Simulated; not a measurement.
# CHAl (triplet): one geometry, many settings at distance Al1–H3 = 1.601 Å

Aim: run CHAl (triplet) at one geometry under a spread of methods and options, and see what each costs and gives.

Program: an electronic-structure code, Gaussian basis. Level of theory: the settings change from run to run. These are calculated values, not measurements.

16 further runs of the same task are left out: 1 for a known fault of the program, 14 that didn't finish, 1 set aside as unsound or not needed.

## Step 1: What is computed

The geometry derives from a PBE0/def2-TZVP stationary point (not a proven minimum). One bond is set to the value named and the two fragments are kept rigid.

3 atoms, charge 0, spin multiplicity 3.

Atoms are counted from 1 here; the program's logs count them from 0.

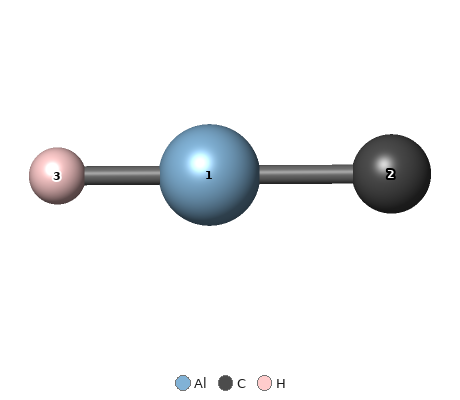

The structure; aluminium light blue, carbon dark grey, hydrogen pink; atoms are numbered from 1 in the order of the file.

## Step 2: CISDT/STO-3G

The input, in.yaml:

```yaml
crystal:
  periodic: [false, false, false]
  atoms:
    - {symbol: Al, position_ang: [0.000000, 0.000000, 0.105100]}
    - {symbol: C, position_ang: [0.000000, 0.000000, -1.811100]}
    - {symbol: H, position_ang: [0.000000, 0.000000, 1.706000]}
basis:
  gaussian: {orbitals: STO-3G}
magnetization: {spin_polarized: false, initial_magnetization: 2}
correlation: {active_space: {ras: {orbitals: [9, 2, 4], electrons: 20, max_holes: 3, max_particles: 3}, fixed_orbitals: true}}
```

The run is started by

```
> dft run in.yaml --threads 1 --pin off --events-out ev --progress --plain --max-ram 2393MiB
```

The log of the run:

```text
Functional definition: HF
  name "HF"
  cite "Fock, Z. Phys. 61, 126 (1930) doi:10.1007/BF01340294"
  parent pbe
  exchange = exact_x
  correlation = 0
168 factors; integrals over basis functions are off by at most 2.6e-5 eV
mean field evaluation 1: about -7529.3173 eV, gradient 1.7e1 eV
mean field evaluation 2: about -7529.3221 eV, gradient 1.7e1 eV
mean field evaluation 4: about -7530.4121 eV, gradient 4.4e0 eV
mean field evaluation 8: about -7530.5501 eV, gradient 7.7e-5 eV
mean field evaluation 16: about -7527.7935 eV, gradient 1.7e-2 eV
mean field evaluation 32: about -7527.7935 eV, gradient 1.9e-5 eV
mean field -7530.54953681 eV, -276.7425910879 hartree, gradient 7.3e-6 eV, S^2 2.000000; 3 other end points of the search recorded, 0 dependent functions left out
reference -7530.54953681 eV, -276.7425910879 hartree; 11, 9 occupied and 4, 6 virtual orbitals, 168 factors
state -7533.12638799 eV, -276.8372886220 hartree
Total energy: -7533.12638799 eV, -276.8372886220 hartree
```

It took 1.3 s on 1 thread of Arm Neoverse V1, shared host.

From the report: 35,704 determinants.

## Step 3: CASCI(4,3)/6-31G

The input, in.yaml:

```yaml
crystal:
  periodic: [false, false, false]
  atoms:
    - {symbol: Al, position_ang: [0.000000, 0.000000, 0.105100]}
    - {symbol: C, position_ang: [0.000000, 0.000000, -1.811100]}
    - {symbol: H, position_ang: [0.000000, 0.000000, 1.706000]}
basis:
  gaussian: {orbitals: 6-31G, point_charges: [{charge: -0.50, position_ang: [4.525, 0.063, 0.226]}]}
magnetization: {spin_polarized: false, initial_magnetization: 2}
correlation: {active_space: {window: {electrons: 4, orbitals: 3}, fixed_orbitals: true}}
scf: {lower_state_search: off}
```

The command is unchanged.

The log of the run:

```text
Functional definition: HF
  name "HF"
  cite "Fock, Z. Phys. 61, 126 (1930) doi:10.1007/BF01340294"
  parent pbe
  exchange = exact_x
  correlation = 0
these checks for a lower state are left out or cut short: stability, starts, cluster_reference, orbital_swaps, neighbouring_geometries, increment
297 factors; integrals over basis functions are off by at most 1.3e-4 eV
mean field evaluation 1: about -7621.9279 eV, gradient 1.1e1 eV
mean field evaluation 2: about -7621.9297 eV, gradient 1.1e1 eV
mean field evaluation 4: about -7622.4520 eV, gradient 3.5e0 eV
mean field evaluation 8: about -7622.5055 eV, gradient 1.3e-1 eV
mean field -7622.50610296 eV, -280.1219325636 hartree, gradient 1.8e-6 eV, S^2 2.000000; 0 other end points of the search recorded, 0 dependent functions left out
reference -7622.50610296 eV, -280.1219325636 hartree; 11, 9 occupied and 13, 15 virtual orbitals, 297 factors
state -7622.50610296 eV, -280.1219325636 hartree
Total energy: -7622.50610296 eV, -280.1219325636 hartree
Checks for a lower state left out: stability, starts, cluster_reference, orbital_swaps, neighbouring_geometries, increment
```

Wall time 0.12 s (1 thread of Arm Neoverse V1, shared host).

From the report: 9 determinants; active occupations 2.00, 1.00, 1.00. With so small a space the active step adds no correlation: the energy is the mean field's.

## Step 4: CISD/6-31G*

The input, in.yaml:

```yaml
crystal:
  periodic: [false, false, false]
  atoms:
    - {symbol: Al, position_ang: [0.000000, 0.000000, 0.105100]}
    - {symbol: C, position_ang: [0.000000, 0.000000, -1.811100]}
    - {symbol: H, position_ang: [0.000000, 0.000000, 1.706000]}
basis:
  gaussian: {orbitals: "6-31G*"}
magnetization: {spin_polarized: false, initial_magnetization: 2}
correlation: {active_space: {ras: {orbitals: [3, 2, 25], electrons: 8, max_holes: 2, max_particles: 2}, fixed_orbitals: true}}
output: {forces: true}
```

The command is unchanged.

The log of the run:

```text
Functional definition: HF
  name "HF"
  cite "Fock, Z. Phys. 61, 126 (1930) doi:10.1007/BF01340294"
  parent pbe
  exchange = exact_x
  correlation = 0
341 factors; integrals over basis functions are off by at most 1.1e-3 eV
mean field evaluation 1: about -7622.4618 eV, gradient 1.1e1 eV
mean field evaluation 2: about -7622.4750 eV, gradient 1.1e1 eV
mean field evaluation 4: about -7623.0592 eV, gradient 3.5e0 eV
mean field evaluation 8: about -7623.1104 eV, gradient 1.5e-1 eV
mean field evaluation 16: about -7622.9784 eV, gradient 2.3e0 eV
mean field evaluation 32: about -7622.2261 eV, gradient 2.3e-3 eV
mean field -7623.11050385 eV, -280.1441438865 hartree, gradient 1.6e-6 eV, S^2 2.000000; 7 other end points of the search recorded, 0 dependent functions left out
reference -7623.11050385 eV, -280.1441438865 hartree; 11, 9 occupied and 25, 27 virtual orbitals, 341 factors
state -7627.43631788 eV, -280.3031146200 hartree
the calculation of the forces begins
Total energy: -7627.43631788 eV, -280.3031146200 hartree
Atom 0 at     0.000000     0.000000     0.105100 Å, force    -0.000000    -0.000000     0.006856 eV/Å
Atom 1 at     0.000000     0.000000    -1.811100 Å, force     0.000000    -0.000000    -0.113403 eV/Å
Atom 2 at     0.000000     0.000000     1.706000 Å, force    -0.000000     0.000000     0.106547 eV/Å
Dipole moment:    -0.000000    -0.000000     0.667344 e Å
```

Run time: 1.6 s. Hardware: 1 thread of Arm Neoverse V1, shared host.

From the report: 14,092 determinants.

## Step 5: MRCISD+Q(6,7)/STO-3G

The input, in.yaml:

```yaml
crystal:
  periodic: [false, false, false]
  atoms:
    - {symbol: Al, position_ang: [0.000000, 0.000000, 0.105100]}
    - {symbol: C, position_ang: [0.000000, 0.000000, -1.811100]}
    - {symbol: H, position_ang: [0.000000, 0.000000, 1.706000]}
basis:
  gaussian: {orbitals: STO-3G}
magnetization: {spin_polarized: false, initial_magnetization: 2}
correlation: {method: fic_mrcisd_q, electrons: outside_noble_gas, active_space: {window: {electrons: 6, orbitals: 7}, states: [{multiplicity: 3, weights: [1, 1, 1]}], root: 0}}
scf: {lower_state_search: off}
```

The command is unchanged.

The log of the run:

```text
Functional definition: HF
  name "HF"
  cite "Fock, Z. Phys. 61, 126 (1930) doi:10.1007/BF01340294"
  parent pbe
  exchange = exact_x
  correlation = 0
these checks for a lower state are left out or cut short: stability, starts, cluster_reference, orbital_swaps, neighbouring_geometries, increment
239 factors; integrals over basis functions are off by at most 2.6e-8 eV
mean field evaluation 1: about -7529.3184 eV, gradient 1.7e1 eV
mean field evaluation 2: about -7529.3216 eV, gradient 1.7e1 eV
mean field evaluation 4: about -7530.4120 eV, gradient 4.4e0 eV
mean field evaluation 8: about -7530.5501 eV, gradient 7.8e-5 eV
mean field -7530.54953231 eV, -276.7425909226 hartree, gradient 7.7e-6 eV, S^2 2.000000; 0 other end points of the search recorded, 0 dependent functions left out
reference -7530.54953231 eV, -276.7425909226 hartree; 11, 9 occupied and 4, 6 virtual orbitals, 239 factors
state -7531.87996727 eV, -276.7914835054 hartree
state -7530.42171267 eV, -276.7378936375 hartree
state -7530.42171267 eV, -276.7378936375 hartree
contracted CI cycle   1: correlation 0.00000000 eV, 0.0000000000 hartree, residual 6.06e0 eV
contracted CI cycle   2: correlation -1.02011613 eV, -0.0374885762 hartree, residual 1.54e0 eV
contracted CI cycle   3: correlation -1.06918533 eV, -0.0392918363 hartree, residual 5.70e-1 eV
contracted CI cycle   4: correlation -1.07548812 eV, -0.0395234593 hartree, residual 1.47e-1 eV
contracted CI cycle   5: correlation -1.07595937 eV, -0.0395407775 hartree, residual 3.79e-2 eV
contracted CI cycle   6: correlation -1.07599401 eV, -0.0395420505 hartree, residual 9.80e-3 eV
contracted CI cycle   7: correlation -1.07599624 eV, -0.0395421326 hartree, residual 2.72e-3 eV
contracted CI cycle   8: correlation -1.07599641 eV, -0.0395421387 hartree, residual 5.25e-4 eV
state -7531.87996727 eV, -276.7914835054 hartree; corrected -7532.99432512 eV, -276.8324354013 hartree
contracted CI cycle   1: correlation 0.00000000 eV, 0.0000000000 hartree, residual 5.90e0 eV
contracted CI cycle   2: correlation -1.02167861 eV, -0.0375459965 hartree, residual 1.41e0 eV
contracted CI cycle   3: correlation -1.09423462 eV, -0.0402123804 hartree, residual 5.08e-1 eV
contracted CI cycle   4: correlation -1.10267343 eV, -0.0405225012 hartree, residual 1.86e-1 eV
contracted CI cycle   5: correlation -1.10359906 eV, -0.0405565174 hartree, residual 5.92e-2 eV
contracted CI cycle   6: correlation -1.10369887 eV, -0.0405601852 hartree, residual 1.63e-2 eV
contracted CI cycle   7: correlation -1.10370568 eV, -0.0405604356 hartree, residual 4.02e-3 eV
contracted CI cycle   8: correlation -1.10370610 eV, -0.0405604510 hartree, residual 1.06e-3 eV
contracted CI cycle   1: correlation 0.00000000 eV, 0.0000000000 hartree, residual 5.90e0 eV
contracted CI cycle   2: correlation -1.02167861 eV, -0.0375459965 hartree, residual 1.41e0 eV
contracted CI cycle   3: correlation -1.09423462 eV, -0.0402123804 hartree, residual 5.08e-1 eV
contracted CI cycle   4: correlation -1.10267343 eV, -0.0405225012 hartree, residual 1.86e-1 eV
contracted CI cycle   5: correlation -1.10359906 eV, -0.0405565174 hartree, residual 5.92e-2 eV
contracted CI cycle   6: correlation -1.10369887 eV, -0.0405601852 hartree, residual 1.63e-2 eV
contracted CI cycle   7: correlation -1.10370568 eV, -0.0405604356 hartree, residual 4.02e-3 eV
contracted CI cycle   8: correlation -1.10370610 eV, -0.0405604510 hartree, residual 1.06e-3 eV
state -7530.42171267 eV, -276.7378936375 hartree; corrected -7531.57354444 eV, -276.7802226741 hartree
state -7530.42171267 eV, -276.7378936375 hartree; corrected -7531.57354444 eV, -276.7802226741 hartree
Total energy: -7532.99432512 eV, -276.8324354013 hartree
Checks for a lower state left out: stability, starts, cluster_reference, orbital_swaps, neighbouring_geometries, increment
```

Run time: 1.3 s. Hardware: 1 thread of Arm Neoverse V1, shared host.

From the report: 296 determinants; active occupations (of the averaged states) 1.96, 1.28, 1.19, 1.19, 0.15, 0.15, 0.08.

## Step 6: CCSD on ROHF/def2-mTZVP

The input, in.yaml:

```yaml
crystal:
  periodic: [false, false, false]
  atoms:
    - {symbol: Al, position_ang: [0.000000, 0.000000, 0.105100]}
    - {symbol: C, position_ang: [0.000000, 0.000000, -1.811100]}
    - {symbol: H, position_ang: [0.000000, 0.000000, 1.706000]}
basis:
  gaussian: {orbitals: def2-mTZVP}
magnetization: {spin_polarized: false, initial_magnetization: 2}
hamiltonian: {pseudopotentials: {relativity: scalar}}
correlation: {method: ccsd, electrons: outside_noble_gas}
```

The command is unchanged.

The log of the run:

```text
Functional definition: HF
  name "HF"
  cite "Fock, Z. Phys. 61, 126 (1930) doi:10.1007/BF01340294"
  parent pbe
  exchange = exact_x
  correlation = 0
401 factors; integrals over basis functions are off by at most 1.2e-3 eV
mean field evaluation 1: about -7634.1330 eV, gradient 1.4e1 eV
mean field evaluation 2: about -7634.1794 eV, gradient 1.4e1 eV
mean field evaluation 4: about -7634.9679 eV, gradient 4.2e0 eV
mean field evaluation 8: about -7635.0373 eV, gradient 3.2e-1 eV
mean field evaluation 16: about -7635.0383 eV, gradient 2.1e-6 eV
mean field evaluation 32: about -7635.0311 eV, gradient 5.3e-1 eV
mean field evaluation 64: about -7634.0865 eV, gradient 1.9e-5 eV
mean field evaluation 96: about -7632.3295 eV, gradient 1.1e0 eV
mean field evaluation 128: about -7631.5488 eV, gradient 1.8e1 eV
mean field evaluation 160: about -7634.0862 eV, gradient 1.1e-1 eV
mean field evaluation 192: about -7632.2195 eV, gradient 4.6e-3 eV
mean field evaluation 224: about -7632.2725 eV, gradient 5.7e-2 eV
mean field evaluation 256: about -7634.9575 eV, gradient 1.7e0 eV
mean field evaluation 288: about -7634.0865 eV, gradient 9.5e-4 eV
mean field evaluation 320: about -7631.0872 eV, gradient 3.9e-3 eV
mean field evaluation 352: about -7632.2724 eV, gradient 9.6e-4 eV
mean field evaluation 384: about -7632.2724 eV, gradient 1.9e-3 eV
mean field evaluation 416: about -7630.7263 eV, gradient 7.8e0 eV
mean field -7635.03834108 eV, -280.5824838198 hartree, gradient 2.1e-6 eV, S^2 2.000000; 9 other end points of the search recorded, 0 dependent functions left out
mean field evaluation 448: about -7635.1275 eV, gradient 7.7e-4 eV
mean field evaluation 480: about -7635.1272 eV, gradient 4.9e-2 eV
mean field evaluation 512: about -7631.8372 eV, gradient 6.2e0 eV
mean field evaluation 544: about -7634.9806 eV, gradient 2.8e-1 eV
determinant -7635.03834108 eV, -280.5824838198 hartree, with singles and doubles -7639.60256431 eV, -280.7502159299 hartree
determinant -7634.08646138 eV, -280.5475028859 hartree, with singles and doubles -7638.85110626 eV, -280.7226003558 hartree
determinant -7632.27236647 eV, -280.4808361278 hartree, with singles and doubles -7636.41732309 eV, -280.6331604739 hartree
determinant -7632.21952487 eV, -280.4788942349 hartree, with singles and doubles -7636.51923412 eV, -280.6369056354 hartree
6 core orbitals not correlated: weight in the atoms' cores, before any rotation towards them, 1.000 or more for the frozen orbitals, at most 0.000 for the correlated occupied ones
reference -7635.03834108 eV, -280.5824838198 hartree; 5, 3 occupied and 33, 35 virtual orbitals, 401 factors
second order -3.80683662 eV of doubles, -0.05556337 eV of singles
cycle   1  -4.56451526 eV  change   -2.9e-4 eV  update   1.3e-3
cycle   2  -4.56478566 eV  change   -2.7e-4 eV  update   8.6e-4
cycle   3  -4.56478004 eV  change    5.6e-6 eV  update   4.0e-4
cycle   4  -4.56475316 eV  change    2.7e-5 eV  update   1.4e-4
cycle   5  -4.56494598 eV  change   -1.9e-4 eV  update   5.7e-5
cycle   6  -4.56503011 eV  change   -8.4e-5 eV  update   2.9e-5
cycle   7  -4.56502303 eV  change    7.1e-6 eV  update   1.9e-5
cycle   8  -4.56501308 eV  change    9.9e-6 eV  update   1.0e-5
cycle   9  -4.56501440 eV  change   -1.3e-6 eV  update   4.1e-6
WARN: the results are in doubt because among natural orbitals full CI differs from the method by -0.102 eV
Total energy: -7639.60335548 eV, -280.7502450049 hartree
Relativity: scalar
In doubt: among natural orbitals full CI differs from the method by -0.102 eV
```

Wall time 2.9 s (1 thread of Arm Neoverse V1, shared host).

From the report: correlation -4.5650 eV; T1 0.037; largest double amplitude 0.08. The program marks this result as in doubt; its last lines say why.

## Step 7: BCCD(T) on UHF/6-31G*

The input, in.yaml:

```yaml
crystal:
  periodic: [false, false, false]
  atoms:
    - {symbol: Al, position_ang: [0.000000, 0.000000, 0.105100]}
    - {symbol: C, position_ang: [0.000000, 0.000000, -1.811100]}
    - {symbol: H, position_ang: [0.000000, 0.000000, 1.706000]}
basis:
  gaussian: {orbitals: "6-31G*"}
magnetization: {spin_polarized: true, initial_magnetization: 2}
correlation: {method: bccd_t, electrons: outside_noble_gas}
```

Same command.

The log of the run:

```text
Functional definition: HF
  name "HF"
  cite "Fock, Z. Phys. 61, 126 (1930) doi:10.1007/BF01340294"
  parent pbe
  exchange = exact_x
  correlation = 0
341 factors; integrals over basis functions are off by at most 1.1e-3 eV
mean field evaluation 1: about -7622.2836 eV, gradient 1.1e1 eV
mean field evaluation 2: about -7622.2973 eV, gradient 1.1e1 eV
mean field evaluation 4: about -7623.1673 eV, gradient 1.5e0 eV
mean field evaluation 8: about -7623.1934 eV, gradient 1.1e-1 eV
mean field evaluation 16: about -7623.1940 eV, gradient 2.3e-6 eV
mean field evaluation 32: about -7623.1939 eV, gradient 2.3e-2 eV
mean field evaluation 64: about -7613.4388 eV, gradient 2.2e1 eV
mean field evaluation 96: about -7623.1739 eV, gradient 1.3e-6 eV
mean field evaluation 128: about -7621.5204 eV, gradient 1.8e0 eV
mean field evaluation 160: about -7623.1845 eV, gradient 2.6e-1 eV
mean field evaluation 192: about -7620.2044 eV, gradient 5.2e0 eV
mean field evaluation 224: about -7615.0970 eV, gradient 5.8e0 eV
mean field evaluation 256: about -7623.1739 eV, gradient 1.7e-3 eV
mean field evaluation 288: about -7620.4355 eV, gradient 2.6e0 eV
mean field evaluation 320: about -7612.8213 eV, gradient 8.8e0 eV
mean field evaluation 352: about -7618.4476 eV, gradient 1.0e1 eV
mean field evaluation 384: about -7620.6661 eV, gradient 4.3e-4 eV
mean field evaluation 416: about -7618.7660 eV, gradient 2.6e0 eV
mean field evaluation 448: about -7619.1065 eV, gradient 1.5e-3 eV
mean field evaluation 480: about -7623.1733 eV, gradient 1.2e-1 eV
mean field evaluation 512: about -7620.4067 eV, gradient 2.0e-1 eV
mean field evaluation 544: about -7620.6238 eV, gradient 5.8e-3 eV
mean field evaluation 576: about -7620.3580 eV, gradient 3.7e0 eV
mean field evaluation 608: about -7620.7333 eV, gradient 1.0e0 eV
mean field evaluation 640: about -7620.6524 eV, gradient 5.8e-1 eV
mean field evaluation 672: about -7620.1341 eV, gradient 6.5e0 eV
mean field evaluation 704: about -7622.6494 eV, gradient 2.7e0 eV
mean field evaluation 736: about -7623.1049 eV, gradient 5.2e-1 eV
mean field evaluation 768: about -7622.1711 eV, gradient 4.4e-1 eV
mean field evaluation 800: about -7622.1800 eV, gradient 7.3e-2 eV
mean field evaluation 832: about -7622.1785 eV, gradient 8.8e-2 eV
mean field evaluation 864: about -7622.1808 eV, gradient 7.4e-2 eV
mean field evaluation 896: about -7622.1933 eV, gradient 2.3e-1 eV
mean field evaluation 928: about -7620.0028 eV, gradient 1.2e1 eV
mean field evaluation 960: about -7618.9841 eV, gradient 1.7e-1 eV
mean field -7623.19404841 eV, -280.1472140924 hartree, gradient 2.3e-6 eV, S^2 2.009295; 20 other end points of the search recorded, 0 dependent functions left out
determinant -7623.19404841 eV, -280.1472140924 hartree, with singles and doubles -7627.67142760 eV, -280.3117547428 hartree
determinant -7623.17391752 eV, -280.1464742959 hartree, with singles and doubles -7627.02833332 eV, -280.2881214641 hartree
determinant -7620.78678587 eV, -280.0587488260 hartree, with singles and doubles -7624.55760390 eV, -280.1973238326 hartree
determinant -7620.66611242 eV, -280.0543141584 hartree, with singles and doubles -7624.47785227 eV, -280.1943930141 hartree
determinant -7620.62377252 eV, -280.0527581959 hartree, with singles and doubles -7624.62334226 eV, -280.1997396725 hartree
determinant -7620.53900428 eV, -280.0496430205 hartree, with singles and doubles -7624.51884163 eV, -280.1958993452 hartree
determinant -7620.40854066 eV, -280.0448485708 hartree, with singles and doubles -7624.54842416 eV, -280.1969864833 hartree
determinant -7619.00963037 eV, -279.9934395657 hartree, with singles and doubles -7622.94395800 eV, -280.1380234393 hartree
6 core orbitals not correlated: weight in the atoms' cores, before any rotation towards them, 1.000 or more for the frozen orbitals, at most 0.000 for the correlated occupied ones
reference -7623.19404841 eV, -280.1472140924 hartree; 5, 3 occupied and 25, 27 virtual orbitals, 341 factors
second order -3.72316858 eV of doubles, -0.00000000 eV of singles
cycle   1  -4.44212854 eV  change    3.5e-2 eV  update   2.6e-2
cycle   2  -4.44845230 eV  change   -6.3e-3 eV  update   7.7e-3
cycle   3  -4.44896263 eV  change   -5.1e-4 eV  update   4.2e-3
cycle   4  -4.44636550 eV  change    2.6e-3 eV  update   1.9e-3
cycle   5  -4.44689084 eV  change   -5.3e-4 eV  update   1.2e-3
cycle   6  -4.44697901 eV  change   -8.8e-5 eV  update   6.5e-4
cycle   7  -4.44698414 eV  change   -5.1e-6 eV  update   3.7e-4
cycle   8  -4.44699874 eV  change   -1.5e-5 eV  update   2.1e-4
cycle   9  -4.44698356 eV  change    1.5e-5 eV  update   1.1e-4
cycle  10  -4.44697583 eV  change    7.7e-6 eV  update   5.1e-5
cycle  11  -4.44697908 eV  change   -3.3e-6 eV  update   2.2e-5
cycle  12  -4.44697656 eV  change    2.5e-6 eV  update   8.3e-6
perturbative correction -0.25778928 eV, -0.0094735814 hartree
Total energy: -7627.89881425 eV, -280.3201110482 hartree
```

Run time: 3.9 s. Hardware: 1 thread of Arm Neoverse V1, shared host.

From the report: ⟨S²⟩ of the determinant 2.009 (pure triplet: 2.00); correlation -4.7048 eV; largest double amplitude 0.08.

## Step 8: The runs in one table

 † marks a result that the program doubts.

```csv
level,correlated,functions,energy (eV),time
CISDT/STO-3G,all,15,-7533.1264,1.3 s
"CASCI(4,3)/6-31G (beside a point charge)",,24,-7622.5061,0.12 s
CISD/6-31G*,outside noble gas,36,-7627.4363,1.6 s
"MRCISD+Q(6,7)/STO-3G (lowest root of an average)",outside noble gas,15,-7532.9943,1.3 s
CCSD on ROHF/def2-mTZVP (relativity set) †,outside noble gas,44,-7639.6034,2.9 s
BCCD(T) on UHF/6-31G*,outside noble gas,36,-7627.8988,3.9 s
```

## Step 9: Outcome

| quantity | value |
| --- | --- |
| runs | 6 |
| quickest | CASCI(4,3)/6-31G (beside a point charge), 0.12 s |
| slowest | BCCD(T) on UHF/6-31G*, 3.9 s |

In words: Total energies in different bases, with other cores or another treatment of relativity can't be set against each other. BCCD(T) on UHF/6-31G* took 32 times as long as CASCI(4,3)/6-31G (beside a point charge); the jobs differ in more than the method.
